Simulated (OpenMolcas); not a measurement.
**Multiconfigurational calculation for Ni⁴⁺**

- system: Ni⁴⁺, among 6 point charges of −1 e at 1.99 Å, octahedron (Oh), whose field is part of the energies.
- method: state-averaged SS-CASPT2, IPEA shift 0.25, imaginary shift 0.1 hartree, closed shells 3s 3p correlated, active space 6 electrons in the shell 3d, basis ANO-RCC-VDZP, DKH2 scalar Hamiltonian, spin-orbit coupling by RASSI with atomic mean-field integrals (OpenMolcas)

## The input
```
&GATEWAY
Coord
1

Ni 0.0 0.0 0.0
Basis=ANO-RCC-VDZP
Group=XYZ
NoMove
AngMom=0.0 0.0 0.0
AMFI
XField
3 Angstrom 0
1.990000 0.000000 0.000000 -1.000000
0.000000 1.990000 0.000000 -1.000000
0.000000 0.000000 1.990000 -1.000000
&SEWARD
&RASSCF
FileOrb=start.orb
Symmetry=1
Spin=5
nActEl=6 0 0
Inactive=3 6
Ras2=5 0
CIRoot=5 5 1
SDav=5
CIMx=300
Iter=120 100
PrWF=0.3
OrbListing=Nothing
MaxOrb=0
>>> COPY $Project.JobIph JOB001
&RASSCF
FileOrb=start.orb
Symmetry=1
Spin=3
nActEl=6 0 0
Inactive=3 6
Ras2=5 0
CIRoot=45 45 1
SDav=45
CIMx=300
Iter=120 100
PrWF=0.3
OrbListing=Nothing
MaxOrb=0
>>> COPY $Project.JobIph JOB002
&RASSCF
FileOrb=start.orb
Symmetry=1
Spin=1
nActEl=6 0 0
Inactive=3 6
Ras2=5 0
CIRoot=50 50 1
SDav=50
CIMx=300
Iter=120 100
PrWF=0.3
OrbListing=Nothing
MaxOrb=0
>>> COPY $Project.JobIph JOB003
&RASSI
NrOfJobIphs=3 5 45 50
1 2 3 4 5
1 2 3 4 5 6 7 8 9 10 11 12 13 14 15 16 17 18 19 20 21 22 23 24 25 26 27
28 29 30 31 32 33 34 35 36 37 38 39 40 41 42 43 44 45
1 2 3 4 5 6 7 8 9 10 11 12 13 14 15 16 17 18 19 20 21 22 23 24 25 26 27
28 29 30 31 32 33 34 35 36 37 38 39 40 41 42 43 44 45 46 47 48 49 50
IphNames
JOB001
JOB002
JOB003
EJob
SpinOrbit
DIPRint=1.0
SOCoupling=1000.0
Subsets=2
Property=9
'ANGMOM' 1 'ANGMOM' 2 'ANGMOM' 3 'MLTPL  1' 1 'MLTPL  1' 2 'MLTPL  1' 3
'AMFI' 1 'AMFI' 2 'AMFI' 3
SOProperty=3
'ANGMOM' 1 'ANGMOM' 2 'ANGMOM' 3
>>> COPY JOB001 $Project.JobIph
&CASPT2
Multistate=5 1 2 3 4 5
NoMult
Frozen=2 3
IPEA=0.25
Imaginary=0.1
MaxIter=60
WThr=0.0 0.3 0.05
PrWF=0.5
NoMix
>>> COPY JOB002 $Project.JobIph
&CASPT2
Multistate=45 1 2 3 4 5 6 7 8 9 10 11 12 13 14 15 16 17 18 19 20 21 22
23 24 25 26 27 28 29 30 31 32 33 34 35 36 37 38 39 40 41 42 43 44 45
NoMult
Frozen=2 3
IPEA=0.25
Imaginary=0.1
MaxIter=60
WThr=0.0 0.3 0.05
PrWF=0.5
NoMix
>>> COPY JOB003 $Project.JobIph
&CASPT2
Multistate=50 1 2 3 4 5 6 7 8 9 10 11 12 13 14 15 16 17 18 19 20 21 22
23 24 25 26 27 28 29 30 31 32 33 34 35 36 37 38 39 40 41 42 43 44 45 46
47 48 49 50
NoMult
Frozen=2 3
IPEA=0.25
Imaginary=0.1
MaxIter=60
WThr=0.0 0.3 0.05
PrWF=0.5
NoMix
```

The file start.orb holds starting orbitals from an earlier step. A driver script formed the levels outside the program, from RASSI's spin-orbit matrix and the CASPT2 energies (for multi-state variants, the effective Hamiltonian), averaged over the components of each term or state. The log and the time are those of the CASPT2 step.

Hardware: 1 thread of Arm Neoverse V1, 24 GiB of memory available, shared host.

Command:
```bash
OMP_NUM_THREADS=1 MOLCAS_MEM=1689 MOLCAS_PROJECT=a pymolcas a.inp > a.log  # once for each step of the input, in one work folder
```

## Log (extracts)
```
--- CASPT2 ---
Orbital specifications:
      -----------------------

      Symmetry species                           1   2
                                                ag  au
      Frozen orbitals                            2   3
      Inactive orbitals                          1   3
      Active orbitals                            5   0
      Secondary orbitals                         7  13
      Deleted orbitals                           0   0
      Number of basis functions                 15  19
Type of calculation                        SS-CASPT2
      Fock operator                              state-specific
      IPEA shift                                 0.25
      Real shift                                 0.00
      Imaginary shift                            0.10
      The input orbitals will be transformed to quasi-canonical
Reference energy:       -1521.3860727452
      E2 (Non-variational):      -0.2943701607
      Shift correction:          -0.0000512523
      E2 (Variational):          -0.2944214130
      Total energy:           -1521.6804941582
      Residual norm:              0.0000004357
      Reference weight:           0.96519
      Contributions to the CASPT2 correlation energy
      Active & Virtual Only:         -0.0843129023
      One Inactive Excited:          -0.1467780969
      Two Inactive Excited:          -0.0632791615
Reference energy:       -1521.3860727452
      E2 (Non-variational):      -0.2943712157
      Shift correction:          -0.0000512561
      E2 (Variational):          -0.2944224717
      Total energy:           -1521.6804952169
      Residual norm:              0.0000004358
      Reference weight:           0.96519
      Contributions to the CASPT2 correlation energy
      Active & Virtual Only:         -0.0843136699
      One Inactive Excited:          -0.1467783998
      Two Inactive Excited:          -0.0632791460
::    CASPT2 Root  1     Total energy:  -1521.68049416
::    CASPT2 Root  2     Total energy:  -1521.68049522
::    CASPT2 Root  3     Total energy:  -1521.68049464
::    CASPT2 Root  4     Total energy:  -1521.67426058
::    CASPT2 Root  5     Total energy:  -1521.67425795
--- CASPT2 ---
Orbital specifications:
      -----------------------

      Symmetry species                           1   2
                                                ag  au
      Frozen orbitals                            2   3
      Inactive orbitals                          1   3
      Active orbitals                            5   0
      Secondary orbitals                         7  13
      Deleted orbitals                           0   0
      Number of basis functions                 15  19
Type of calculation                        SS-CASPT2
      Fock operator                              state-specific
      IPEA shift                                 0.25
      Real shift                                 0.00
      Imaginary shift                            0.10
      The input orbitals will be transformed to quasi-canonical
Reference energy:       -1521.2546603896
      E2 (Non-variational):      -0.2978182314
      Shift correction:          -0.0000506943
      E2 (Variational):          -0.2978689256
      Total energy:           -1521.5525293152
      Residual norm:              0.0000001248
      Reference weight:           0.96491
      Contributions to the CASPT2 correlation energy
      Active & Virtual Only:         -0.0832454731
      One Inactive Excited:          -0.1572869559
      Two Inactive Excited:          -0.0572858024
Reference energy:       -1521.2546603896
      E2 (Non-variational):      -0.2978127924
      Shift correction:          -0.0000506976
      E2 (Variational):          -0.2978634900
      Total energy:           -1521.5525238796
      Residual norm:              0.0000001260
      Reference weight:           0.96491
      Contributions to the CASPT2 correlation energy
      Active & Virtual Only:         -0.0832455624
      One Inactive Excited:          -0.1572757272
      Two Inactive Excited:          -0.0572915028
::    CASPT2 Root  1     Total energy:  -1521.55252932
::    CASPT2 Root  2     Total energy:  -1521.55252388
::    CASPT2 Root  3     Total energy:  -1521.55252963
::    CASPT2 Root  4     Total energy:  -1521.55086025
::    CASPT2 Root  5     Total energy:  -1521.55080809
::    CASPT2 Root  6     Total energy:  -1521.55080707
::    CASPT2 Root  7     Total energy:  -1521.54878681
::    CASPT2 Root  8     Total energy:  -1521.54877073
::    CASPT2 Root  9     Total energy:  -1521.54875361
::    CASPT2 Root 10     Total energy:  -1521.54771120
::    CASPT2 Root 11     Total energy:  -1521.54744425
::    CASPT2 Root 12     Total energy:  -1521.55442795
::    CASPT2 Root 13     Total energy:  -1521.55443145
::    CASPT2 Root 14     Total energy:  -1521.55436861
::    CASPT2 Root 15     Total energy:  -1521.54150313
::    CASPT2 Root 16     Total energy:  -1521.54157726
::    CASPT2 Root 17     Total energy:  -1521.54141692
::    CASPT2 Root 18     Total energy:  -1521.54059505
::    CASPT2 Root 19     Total energy:  -1521.54060705
::    CASPT2 Root 20     Total energy:  -1521.54139055
::    CASPT2 Root 21     Total energy:  -1521.53993247
::    CASPT2 Root 22     Total energy:  -1521.52345854
::    CASPT2 Root 23     Total energy:  -1521.52347548
::    CASPT2 Root 24     Total energy:  -1521.52344242
::    CASPT2 Root 25     Total energy:  -1521.51980244
::    CASPT2 Root 26     Total energy:  -1521.51964474
::    CASPT2 Root 27     Total energy:  -1521.51789774
::    CASPT2 Root 28     Total energy:  -1521.51835891
::    CASPT2 Root 29     Total energy:  -1521.51789352
::    CASPT2 Root 30     Total energy:  -1521.51720836
--- CASPT2 ---
Orbital specifications:
      -----------------------

      Symmetry species                           1   2
                                                ag  au
      Frozen orbitals                            2   3
      Inactive orbitals                          1   3
      Active orbitals                            5   0
      Secondary orbitals                         7  13
      Deleted orbitals                           0   0
      Number of basis functions                 15  19
Type of calculation                        SS-CASPT2
      Fock operator                              state-specific
      IPEA shift                                 0.25
      Real shift                                 0.00
      Imaginary shift                            0.10
      The input orbitals will be transformed to quasi-canonical
Reference energy:       -1521.1913305656
      E2 (Non-variational):      -0.2948322144
      Shift correction:          -0.0000478769
      E2 (Variational):          -0.2948800913
      Total energy:           -1521.4862106569
      Residual norm:              0.0000000910
      Reference weight:           0.96598
      Contributions to the CASPT2 correlation energy
      Active & Virtual Only:         -0.0815710281
      One Inactive Excited:          -0.1573676899
      Two Inactive Excited:          -0.0558934964
Reference energy:       -1521.1894739758
      E2 (Non-variational):      -0.2974237794
      Shift correction:          -0.0000500553
      E2 (Variational):          -0.2974738347
      Total energy:           -1521.4869478105
      Residual norm:              0.0000001153
      Reference weight:           0.96518
      Contributions to the CASPT2 correlation energy
      Active & Virtual Only:         -0.0822167454
      One Inactive Excited:          -0.1602808707
      Two Inactive Excited:          -0.0549261634
::    CASPT2 Root  1     Total energy:  -1521.48621066
::    CASPT2 Root  2     Total energy:  -1521.48694781
::    CASPT2 Root  3     Total energy:  -1521.48612491
::    CASPT2 Root  4     Total energy:  -1521.48713133
::    CASPT2 Root  5     Total energy:  -1521.48555245
::    CASPT2 Root  6     Total energy:  -1521.48553392
::    CASPT2 Root  7     Total energy:  -1521.48549209
::    CASPT2 Root  8     Total energy:  -1521.48268092
::    CASPT2 Root  9     Total energy:  -1521.48179000
::    CASPT2 Root 10     Total energy:  -1521.48169102
::    CASPT2 Root 11     Total energy:  -1521.48095331
::    CASPT2 Root 12     Total energy:  -1521.48090401
::    CASPT2 Root 13     Total energy:  -1521.48124461
::    CASPT2 Root 14     Total energy:  -1521.48457652
::    CASPT2 Root 15     Total energy:  -1521.48279417
::    CASPT2 Root 16     Total energy:  -1521.48286654
::    CASPT2 Root 17     Total energy:  -1521.48377099
::    CASPT2 Root 18     Total energy:  -1521.48136115
::    CASPT2 Root 19     Total energy:  -1521.48159605
::    CASPT2 Root 20     Total energy:  -1521.47516794
::    CASPT2 Root 21     Total energy:  -1521.47521288
::    CASPT2 Root 22     Total energy:  -1521.47510939
::    CASPT2 Root 23     Total energy:  -1521.45660430
::    CASPT2 Root 24     Total energy:  -1521.45302302
::    CASPT2 Root 25     Total energy:  -1521.45303609
::    CASPT2 Root 26     Total energy:  -1521.45298907
::    CASPT2 Root 27     Total energy:  -1521.44682020
::    CASPT2 Root 28     Total energy:  -1521.44681729
::    CASPT2 Root 29     Total energy:  -1521.40526573
::    CASPT2 Root 30     Total energy:  -1521.40313630
```

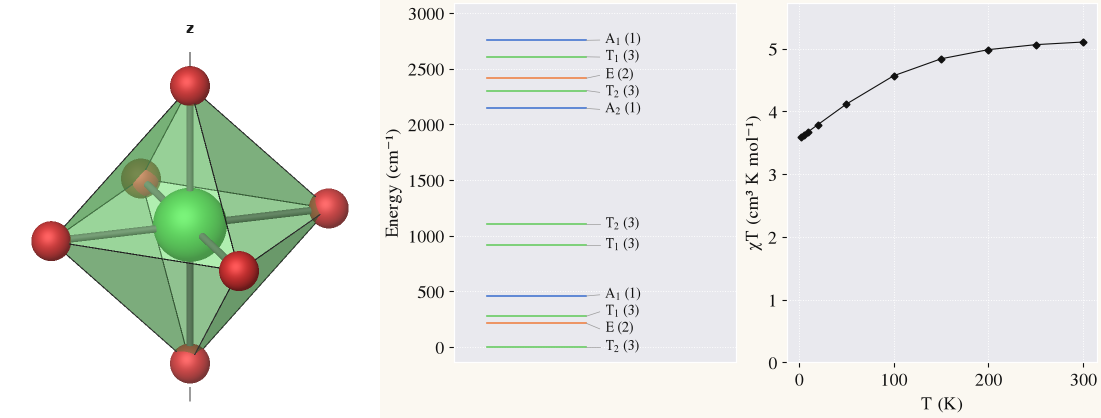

*Ni⁴⁺ (3d⁶) among 6 point charges of −1 e at 1.99 Å, arranged as: octahedron (Oh), with its levels and susceptibility. Labels give the representation in O, Td, D4 or D3 as the site allows (double group for half-integer spin) where it could be assigned and, in brackets, the degeneracy; spin-free states, where drawn, share the zero of the spin-orbit levels. Powder susceptibility by Van Vleck's formula.*

The ground level is T₂, 3-fold degenerate, 100 % from states of spin multiplicity 5. The next level lies at 213 cm⁻¹ (E). χT is 3.59 cm³ K mol⁻¹ at 2 K and 5.11 at 300 K, an effective moment of 6.39 μB.

## Summary

| quantity | value |
| --- | --- |
| outcome | converged; degenerate states are split by up to 221 cm⁻¹ |
| energy of the lowest spin-free term | −1521.68049 hartree |
| energy of the lowest spin-orbit level | −1521.68427 hartree |
| CASPT2 correlation energy | −0.2944 hartree |
| largest spread among components of a term | 220.9 cm⁻¹ |
| lowest reference weight | 0.956 |
| wall time | 6 s |

## Notes

The components of ¹T1, which symmetry makes degenerate, are split by 221 cm⁻¹ in CASPT2, and those of 12 more by over 50 cm⁻¹. This is an artefact; the levels of such states rest on averages and are uncertain by about as much. To bear in mind: point charges lack covalency, field too small at true ligand charges; small active space favours high spin, ground spin may be wrong.
